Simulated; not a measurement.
# Formation energy of Rb_Zn in ZnS

Rb on a Zn site (Rb_Zn) in ZnS (F4̄3m), in a supercell of 54 atoms. The total energies were computed with r²SCAN. Formation energies are given with chemical potentials of the pure elements. For Zn that is the Zn-rich limit. Other conditions shift all charge states alike, by an amount that depends on the compounds of Rb too. Each straight piece belongs to one charge state, whose charge is the slope; dots mark the transition levels.

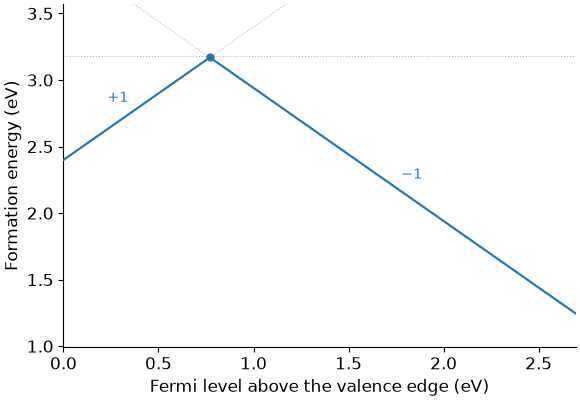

From the valence edge to the conduction edge the lowest charge state goes +1 → −1. The transition level is ε(+1/−1) = 0.77 eV, counted from the valence edge. 0 is never the lowest state: the defect goes from +1 straight to −1, which is called negative-U behaviour.

Charge states from +1 to −1 were run. The corrections for finite cell size reach 0.20 eV. The gap is 2.70 eV in r²SCAN, as a rule still less than the measured one. Rb is taken from the pure element. If one of its compounds is more stable under these conditions, the defect costs more, by the same amount in every charge state.

Wall times in the study that this comes from, which may hold more runs than are used here, all on 4 threads of Arm Neoverse V1, shared host:

| run | level | formula | atoms | charge | k-mesh | cutoff | runs | wall time |
| --- | --- | --- | --- | --- | --- | --- | --- | --- |
| relaxation of atoms | r2SCAN | RbZn26S27 | 54 | -1 | 1×1×1 | 500 eV | 1 | 4.7 min |
| relaxation of atoms | r2SCAN, spin-polarised | RbZn26S27 | 54 | 0 | 1×1×1 | 500 eV | 1 | 16 min |
| relaxation of atoms | r2SCAN | RbZn26S27 | 54 | +1 | 1×1×1 | 500 eV | 1 | 12 min |
| relaxation of atoms | r2SCAN, spin-polarised | RbZn26S27 | 54 | +1 | 1×1×1 | 500 eV | 1 | 15 min |
| relaxation of atoms and bands | r2SCAN | ZnS | 2 | 0 | 3×3×3 | 500 eV | 1 | 2.8 s |
| SCF, from a saved state | r2SCAN | RbZn26S27 | 54 | -1 | 2×2×2 | 500 eV | 1 | 3.5 min |
| SCF, from a saved state | r2SCAN, spin-polarised | RbZn26S27 | 54 | 0 | 2×2×2 | 500 eV | 3 | 7.7 to 11 min each |
| SCF and fields at the nuclei, from a saved state | r2SCAN, spin-polarised | RbZn26S27 | 54 | 0 | 2×2×2 | 500 eV | 1 | 9.9 min |
| SCF, from a saved state | r2SCAN | RbZn26S27 | 54 | +1 | 2×2×2 | 500 eV | 1 | 3.5 min |
| SCF and fields at the nuclei, from a saved state | r2SCAN, spin-polarised | RbZn26S27 | 54 | +1 | 2×2×2 | 500 eV | 1 | 8.2 min |
| SCF and bands | r2SCAN | ZnS | 2 | 0 | 6×6×6 | 500 eV | 1 | 2.6 s |
| place-levels (post-processing) | r2SCAN | RbZn26S27 | 54 | 0 | – | – | 1 | 0.46 s |

Each time is that of one step. Some steps read the files of earlier runs, which need not all be listed here.
